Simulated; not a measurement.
# The self-interstitial B_i (6-fold void) in BP (F-43m) at charge +1, part 2 of 2

How does the lattice of BP (F-43m) respond to B_i (6-fold void) at charge +1, and which states lie at the filling edge? The model is a cell of 54 host atoms with 1 B put in.

Plane-wave PAW DFT, r2SCAN; relaxation and single points of a defect supercell at fixed charge in a uniform background.

So far: Starting point; Geometry, r2SCAN.

## Step 2: Geometry, r2SCAN (continued)

Level of this step: plane-wave PAW DFT, r2SCAN; relaxation of all atoms of a defect supercell at fixed charge in a uniform background.

The steps of the relaxation:

| step | energy less that of the first step (eV) | largest force component (eV/Å) |
| --- | --- | --- |
| 1 | 0.0000 | 3.0667 |
| 2 | -1.7678 | 1.3886 |
| 3 | -2.1842 | 0.4328 |
| 4 | -2.2355 | 0.0639 |
| 5 | -2.2370 | 0.0084 |

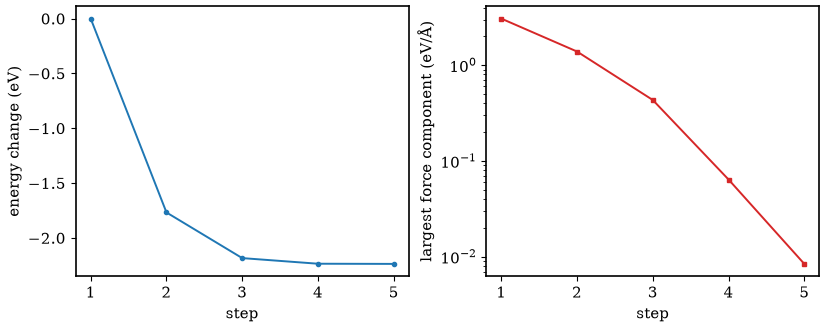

Energy and largest force along the relaxation.

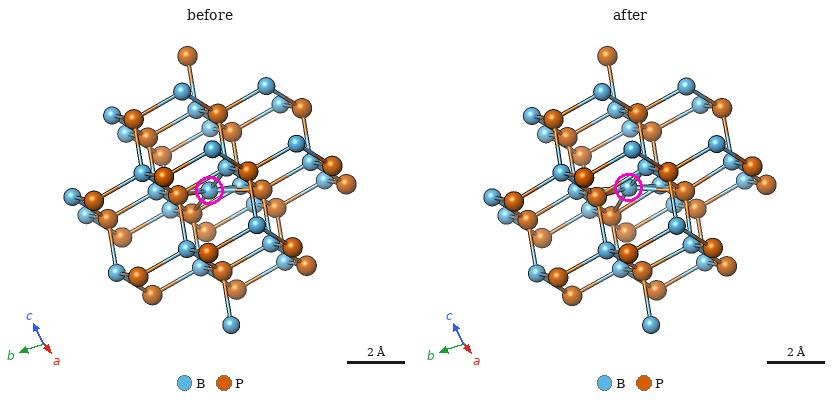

Before and after: the atoms that start within 5 Å of the centre. B55, which moves most, is ringed if it is among them.

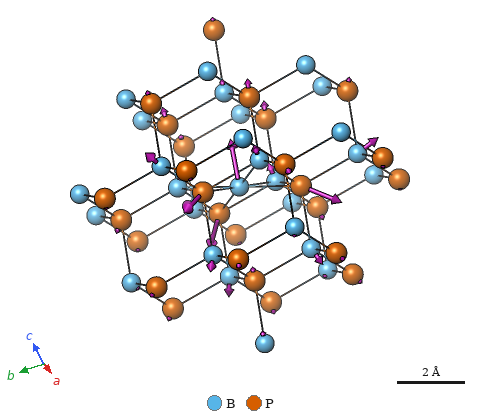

Displacements in the relaxation from the typed sites near the centre, exaggerated, the mean shift taken out; the longest in the cell stands for 0.12 Å.

The atoms that moved most (Å, from the sites as typed, ahead of the random displacement, the mean shift of all atoms taken out):

| atom | dx | dy | dz | length |
| --- | --- | --- | --- | --- |
| B55 | 0.072 | 0.071 | -0.064 | 0.120 |
| P38 | 0.001 | 0.001 | 0.107 | 0.107 |
| P50 | -0.103 | 0.001 | -0.004 | 0.103 |
| P20 | 0.000 | -0.103 | -0.004 | 0.103 |
| B9 | 0.034 | 0.034 | 0.026 | 0.055 |
| B15 | -0.024 | 0.033 | -0.033 | 0.052 |
| B27 | 0.032 | -0.024 | -0.033 | 0.052 |
| B7 | -0.012 | -0.013 | 0.035 | 0.039 |

The largest force component ends at 0.0084 eV/Å, within the tolerance of 0.02 eV/Å. The energy fell by 2.24 eV, counted from the randomly displaced start.

Neighbours of B55 at the end:

| atom | distance (Å) |
| --- | --- |
| B45 | 1.851 |
| B3 | 1.851 |
| B39 | 1.861 |
| P38 | 2.000 |
| P20 | 2.005 |
| P50 | 2.006 |
| B41 | 2.845 |
| P22 | 2.877 |
| P52 | 2.877 |
| P34 | 2.883 |

## Step 3: Single point on the relaxed structure

This run also reports how far each state near the gap is spread, and the spin density at the nuclei.

qp1_M2.point/input.yaml reads:

```yaml
crystal:
  checkpoint: "../qp1_M2.relax.run"
  host: checkpoint
total_charge: 1
basis:
  ecutwfc: 500
  xc_grid: 2
hamiltonian:
  xc: r2scan
kpoints:
  mp_grid: { grid: [2, 2, 2], shift: [0.5, 0.5, 0.5] }
magnetization:
  spin_polarized: true
  initial_magnetization: 2
  spin_locking: { lock_magnetization: hard }
scf:
  occupations: { method: fixed }
  max_iter: 100
output:
  forces: true
  eigenvalues: true
  charged_corrections:
    epsilon: 9.31
    static_epsilon: 9.42
    defect_position: [0.791667, 0.125, 0.291667]
  eigenstates: { localisation: true }
  populations: true
  efg: {}
  band_densities: [{ bands: [v1, v1] }, { bands: [c1, c1] }]
  write_density: true
  write_potential: true
  volumetric_format: npy
checkpoint:
  read: "../qp1_M2.relax.run"
  write: "../qp1_M2.point.run"
  compress: false
  write_wavefunctions: false
  write_every: 100000
```

Command:

```console
$ dft run input.yaml --threads 4 --pin off --max-ram 7536MiB --backend cpu --events-out ev --progress --plain --runs-dir out
```

Numbers of over 12 decimals in the logs are rounded to 6 here.

Log:

```text
[...]
crystal.checkpoint: the structure is that of <dir>, a `relax` run, at its step 5: its result, under r2scan at a charge of 1 e; 55 atoms read, 0 with a starting moment; crystal.structure_sha256 for this input is
[...]
Crystal: 55 atoms, lattice volume = 630.197 Å³
Basis set: ecut = 500 eV, 16049 PW (Γ), exchange–correlation on 144×144×144 points (8 copies of the dense FFT grid, shifted against one another)
Bands: 165, of which v1, the nominal top of the filled ones, is band 109 counted from 1 (108 counted from 0)
Symmetry: 1 space group operations
[...]
k-points: 4 of 8 (time reversal used)
[...]
Stability of the state it starts from, as read at its close in the collinear treatment: not read, because the mixer in use, unlike msr1, does not test its closes by its own steps (another_mixer); its run was given moments
Starting moments: Σ|m| = 2 μB on 55 of 55 sites; this step starts from the density that it was given
[...]
SCF iter   1: F=—  HF=-24910.599851 eV  |F-HF|=—  |Δ(HF+E_count)|=         —  Δρ=5.21e-7 (↑5.21e-7 ↓5.10e-7)  dr2=5.29e-9  dr2_τ=3.27e-11  dr2_m=2.13e-11  M=2.000 μB ∫|m|=2.105 μB  β_m=1.20  ethr=7.69e-12  ⟨swp⟩=3.5  Hψ=3102  notcnv=0
[...]
SCF iter   2: F=-24910.599851 eV  HF=-24910.599851 eV  |F-HF|=1.85e-9  |Δ(HF+E_count)|=   1.42e-9  Δρ=3.94e-7 (↑3.94e-7 ↓3.91e-7)  dr2=3.03e-9  dr2_τ=1.78e-11  dr2_m=1.87e-12  M=2.000 μB ∫|m|=2.105 μB  ethr=2.43e-12  ⟨swp⟩=7.4  Hψ=5339  notcnv=0
SCF 1 converged in 2 iterations: F = -24910.599851 eV  dr2 = 3.03e-9
[...]
this state was not tested for a lower state beside it, because the mixer in use, unlike msr1, does not test its closes by its own steps (another_mixer; see scf.mixing.algorithm and scf.lower_state_search)
SCF converged after 2 iterations
Magnetization: 2.0000 μB (110.0000 up, 108.0000 down)
Absolute magnetization: 2.1079 μB (∫|ρ↑−ρ↓|, with the PAW one-centre terms)
[...]
Per-site moments (μB) at R_I (Å): [(0.011792, 0.800973), (0.00308463, 0.805806), (0.00924371, 0.763674), [... 52 left out ...]
Free energy (F): -24910.599851 eV
[...]
Internal energy: -24910.599851 eV  (E = F + TS)
E sigma→0 (E₀):  -24910.599851 eV
Fermi energy:    10.371597 (↑ 10.520240, ↓ 9.129085) eV
[...]
--- Forces (eV/Å), atoms counted from 1 ---
  atom   1  B      0.00209796     0.00378466    -0.00080939
  atom   2  P     -0.00175395     0.00001391     0.00125702
  atom   3  B      0.00337035    -0.00063794     0.00012925
  [... 16 atoms left out ...]
  atom  20  P     -0.00490187    -0.00471666    -0.00092683
  [... 13 atoms left out ...]
  atom  34  P     -0.00044998     0.00036709     0.00317846
  [... 3 atoms left out ...]
  atom  38  P     -0.00061872     0.00045092     0.00839504
  atom  39  B      0.00829111     0.00685011     0.00379547
  [... 1 atom left out ...]
  atom  41  B     -0.00076887    -0.00085568    -0.00372297
  atom  42  P      0.00077286     0.00023918    -0.00043321
  [... 2 atoms left out ...]
  atom  45  B     -0.00031952     0.00003415    -0.00096753
  [... 4 atoms left out ...]
  atom  50  P     -0.00212943    -0.00535504     0.00030170
  [... 4 atoms left out ...]
  atom  55  B     -0.00744597    -0.00598989    -0.00773861
  max |Σ_I F_I| component: 1.14e-3 eV/Å
--- PAW observables at the nuclei: V_zz in 10²¹ V/m², potentials from the cell's mean, atoms counted from 1 ---
  [... 4 lines on atoms farther from the defect left out ...]
  atom   3  B  V_zz =    -0.629055   η = 0.3158   by run symmetry: allowed
            electrostatic potential = -325.185100 V   contact ρ = 484.715396 e/Å³   contact ρ_s (e/Å³): all electrons +0.125913, valence +0.117118
  [... 32 lines on atoms farther from the defect left out ...]
  atom  20  P  V_zz =    -5.528516   η = 0.0629   by run symmetry: allowed
[...]
atom  34  P  V_zz =    +1.391871   η = 0.4662   by run symmetry: allowed
[...]
atom  38  P  V_zz =    -5.461913   η = 0.0410   by run symmetry: allowed
[...]
atom  39  B  V_zz =    -0.575436   η = 0.1590   by run symmetry: allowed
[...]
atom  41  B  V_zz =    -0.095147   η = 0.5159   by run symmetry: allowed
[...]
atom  42  P  V_zz =    -0.513536   η = 0.4767   by run symmetry: allowed
[...]
atom  45  B  V_zz =    -0.629794   η = 0.3189   by run symmetry: allowed
[...]
atom  50  P  V_zz =    -5.522831   η = 0.0632   by run symmetry: allowed
[...]
atom  55  B  V_zz =    -1.292949   η = 0.0496   by run symmetry: allowed
[...]
--- Charged-cell corrections in eV (Makov–Payne, q = +1.000 e, ε = 9.310 of the electrons, 9.420 with the ions) ---
[...]
E_corr1          = +0.260527  (monopole, q²α_M/2εL)
  F Makov-Payne    = n/a  (the rows are of the electrons' constant alone; dft place-levels tells what screens the charge)
[...]
--- Band table (eV; the first three rows and the last of 8) ---
[...]
[... further k-points left out ...]
--- Löwdin populations: 55 sites ---
  site symbol       q [e]    m [muB]
     0      B      3.6923     0.0214
     1      P      4.2188     0.0052
     2      B      3.5553     0.0167
  [... 16 atoms left out ...]
    19      P      4.0932     0.0531
  [... 13 atoms left out ...]
    33      P      4.2206     0.0355
  [... 3 atoms left out ...]
    37      P      4.0960     0.0546
    38      B      3.5621     0.0201
  [... 1 atom left out ...]
    40      B      3.6861     0.0196
    41      P      4.2267     0.0103
  [... 2 atoms left out ...]
    44      B      3.5552     0.0167
  [... 4 atoms left out ...]
    49      P      4.0933     0.0532
  [... 4 atoms left out ...]
    54      B      3.2782     0.9275
  spilling = 0.008998 (of n_electrons = 218.000000)
--- Band densities, each state counted as filled ---
  window                                       electrons  max residual (eV)  cut levels
  bands: [v1, v1]                    1.000000 + 1.000000             1.3e-5           0
  bands: [c1, c1]                    1.000000 + 1.000000             1.2e-5           0
```

Elapsed: 61 s, on 4 threads of Arm Neoverse V1, shared host; peak memory 3 GiB.

From eigenstates.tsv, first k-point; energies on the run's zero. The participation number counts the atoms that a state is spread over, of 55; bands count from 0.

| spin | band | energy (eV) | occupation | participation | largest share on | share |
| --- | --- | --- | --- | --- | --- | --- |
| down | 102 | 7.833 | 1.00 | 46.2 | B13 | 0.03 |
| down | 103 | 8.150 | 1.00 | 53.6 | B41 | 0.02 |
| down | 104 | 8.151 | 1.00 | 51.8 | B35 | 0.03 |
| down | 105 | 8.350 | 1.00 | 52.9 | B31 | 0.02 |
| down | 106 | 9.085 | 1.00 | 53.2 | B35 | 0.03 |
| down | 107 | 9.129 | 1.00 | 53.0 | B35 | 0.02 |
| down | 108 | 10.223 | 0.00 | 12.0 | B55 | 0.26 |
| down | 109 | 10.614 | 0.00 | 21.0 | B55 | 0.14 |
| down | 110 | 10.995 | 0.00 | 38.4 | P20 | 0.06 |
| down | 111 | 11.001 | 0.00 | 43.6 | P38 | 0.07 |
| down | 112 | 11.382 | 0.00 | 51.6 | B33 | 0.03 |
| up | 104 | 8.121 | 1.00 | 51.4 | B35 | 0.03 |
| up | 105 | 8.315 | 1.00 | 52.8 | B31 | 0.03 |
| up | 106 | 8.671 | 1.00 | 10.2 | B55 | 0.29 |
| up | 107 | 9.101 | 1.00 | 52.7 | B35 | 0.02 |
| up | 108 | 9.130 | 1.00 | 49.7 | B55 | 0.05 |
| up | 109 | 9.896 | 1.00 | 16.5 | B55 | 0.17 |
| up | 110 | 10.862 | 0.00 | 32.5 | P20 | 0.07 |
| up | 111 | 10.923 | 0.00 | 40.6 | P38 | 0.08 |
| up | 112 | 11.315 | 0.00 | 51.7 | B33 | 0.03 |
| up | 113 | 11.433 | 0.00 | 48.7 | P50 | 0.03 |
| up | 114 | 11.550 | 0.00 | 49.8 | B11 | 0.03 |

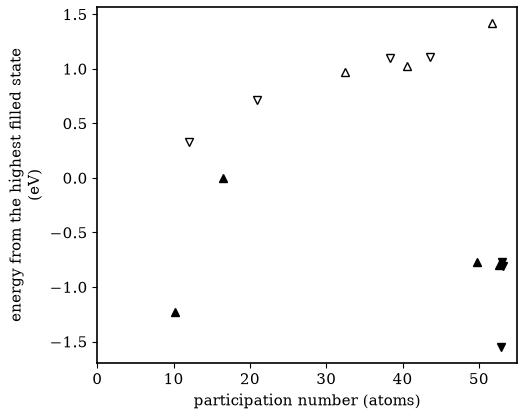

States next to the filling edge at the first k-point: energy against spread. Filled marks are occupied, open marks empty; triangles up and down are the spins.

Under r2SCAN at the first k-point of a 2×2×2 shifted mesh, the highest filled state is spin up, spread over 16 of 55 atoms, and the lowest empty one, 0.33 eV above it, is spin down, spread over 12 of 55 atoms.

Löwdin populations of the atoms near the centre, and their excess over far atoms of the same element, which can also hold differences between inequivalent host sites (the log counts sites from 0):

| atom | distance from the centre (Å) | electrons | excess |
| --- | --- | --- | --- |
| B55 | 0.12 | 3.278 | -0.400 |
| B39 | 1.87 | 3.562 | -0.116 |
| B3 | 1.87 | 3.555 | -0.123 |
| B45 | 1.88 | 3.555 | -0.123 |
| P50 | 1.97 | 4.093 | -0.131 |
| P20 | 1.98 | 4.093 | -0.131 |
| P38 | 1.98 | 4.096 | -0.128 |
| P42 | 2.93 | 4.227 | 0.002 |

The largest moments in the atoms' spheres: B55 0.41, B9 0.04, B15 0.04, B27 0.04, P38 0.03, P50 0.03 μB.

Contact couplings A = (2/3) μ0 ge μB gN μN ρs / (2S h), for each element's most abundant magnetic isotope:

| atom | isotope | distance from the centre (Å) | contact spin density (e/Å³) | A (MHz) |
| --- | --- | --- | --- | --- |
| B55 | 11B | 0.12 | 4.23 | 449.7 |
| P38 | 31P | 1.98 | 1.47 | 197.9 |
| P50 | 31P | 1.97 | 1.38 | 185.1 |
| P20 | 31P | 1.98 | 1.38 | 184.8 |
| P32 | 31P | 3.73 | 0.793 | 106.5 |
| P14 | 31P | 3.73 | 0.773 | 103.8 |
| P26 | 31P | 3.73 | 0.771 | 103.5 |
| P22 | 31P | 2.98 | 0.488 | 65.5 |
| P52 | 31P | 2.97 | 0.488 | 65.4 |
| P34 | 31P | 2.97 | 0.485 | 65.1 |

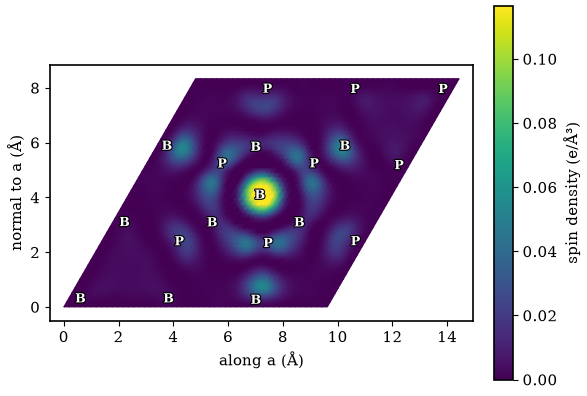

Spin density in the ab plane at fractional z = 0.292, through the centre, with atoms of P and B within 0.45 Å of it.

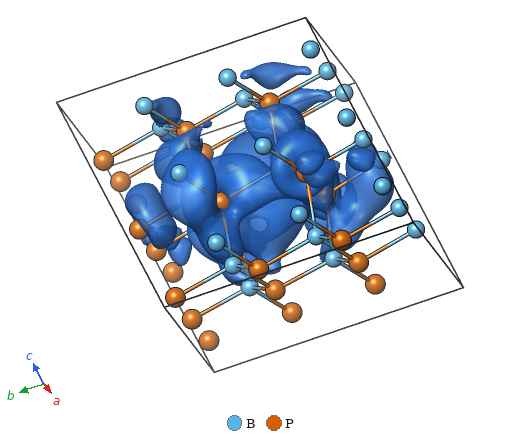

Surface of spin density = 0.0061 e/Å³, which holds about 70 % of the integral of its size. Bonds to atoms that aren't drawn are left out.

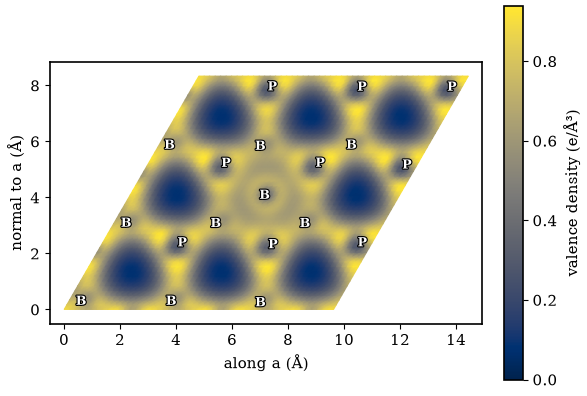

Valence density in the ab plane at fractional z = 0.292, through the centre, with atoms of P and B within 0.45 Å of it. It is the smooth field of the valence electrons, not physical close to the nuclei.

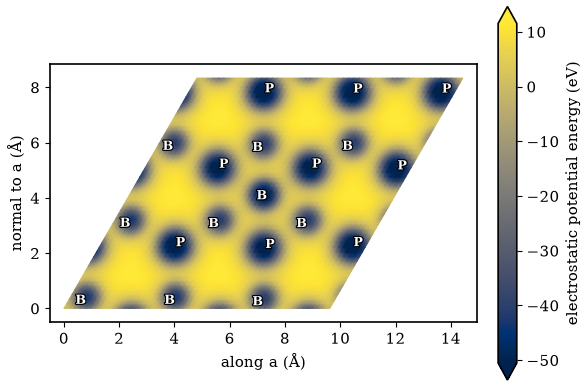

Electrostatic potential energy in the ab plane at fractional z = 0.292, through the centre, with atoms of P and B within 0.45 Å of it. With pseudopotentials it is smooth inside the atoms' cores, unlike the true potential.

From the caveats of place-levels on the r2SCAN run of this state at a 2×2×2 shifted mesh, each cut to its opening words:

- charge +1 (2 μB): it parts from the run at its places by a charge that spreads by about 1.5 Å along one vector (1.4 Å or more is wide), by the spins about the atoms, where the [...]
- charge +1 (2 μB): its alignment with the host at atomic sites is doubtful: the mean over the far sites moves by -0.0767 eV from their farther parts to their nearer, more than [...]
- charge +1 (2 μB): its moments are held at its close (magnetization.spin_locking), by a field of 0.019 eV a Bohr magneton, and its energy and levels are of the state that this [...]
- charge +1 (2 μB): flagged: stability check not made

## Step 4: Summary of results

```
charge                                                                 : +1
total moment                                                           : 2.00 μB, locked in the input
energy over the lowest state of this charge, uncorrected               : 0.41 eV
energy gained in the first finished relaxation of this state as set up : 2.24 eV, from the start as set up
largest displacement from the places given at the start                : 0.12 Å
neighbours of B55                                                      : B 1.85, B 1.85, B 1.86, P 2.00, P 2.01, P 2.01 Å
correction by place-levels, image charge and alignment (r2SCAN)        : 0.40 eV
highest filled state at the first k-point                              : spin up, spread over 16 of 55 atoms
lowest empty state at the first k-point                                : 0.33 eV above it, spin down, spread over 12 of 55 atoms
largest contact hyperfine coupling                                     : 450 MHz (11B, B55)
```

What this shows: At charge +1 the cell relaxes by 2.24 eV from its start (a figure that depends in part on that start) in its first finished relaxation; after the last one (r2SCAN) atoms stand up to 0.12 Å from the places given at the start; at the first k-point the highest filled state is spread over 16 of 55 atoms and the lowest empty one lies 0.33 eV above it. place-levels (r2SCAN) holds charge +1 at 0 μB (lowest) and 2 μB (0.42 eV over the lowest), and puts (+2/+1) at -0.28 eV (no change of the lowest state) and (+1/0) at 1.01 eV above the valence top, with a gap of 1.41 eV. Another run of this charge, with another spin or start, lies 0.41 eV lower under r2SCAN at a 2×2×2 shifted mesh, so this is not the ground state. The energy fell by 2.237 eV from the randomly displaced start; against the sites as typed, B55 ends farthest off, by 0.12 Å, once the mean shift is taken out. Limits: r2SCAN makes the gap too small and tends to spread out bound carriers.

[Logs are printed without paths, hosts, clocks, repeated set-up lines and the standing remarks that a program may print on its own settings, such as how far it seeks lower states.]

[Hosts, paths, dates, database ids (printed as entryN), source tags and the programs' standing remarks are cut or masked in the printed files.]

[A defect's name tells the site on which it was built; relaxed atoms can leave that site.]

[For some hosts the program warned that the k-mesh of the response run may be too coarse for force constants and the static dielectric constant; such warnings are not shown here.]
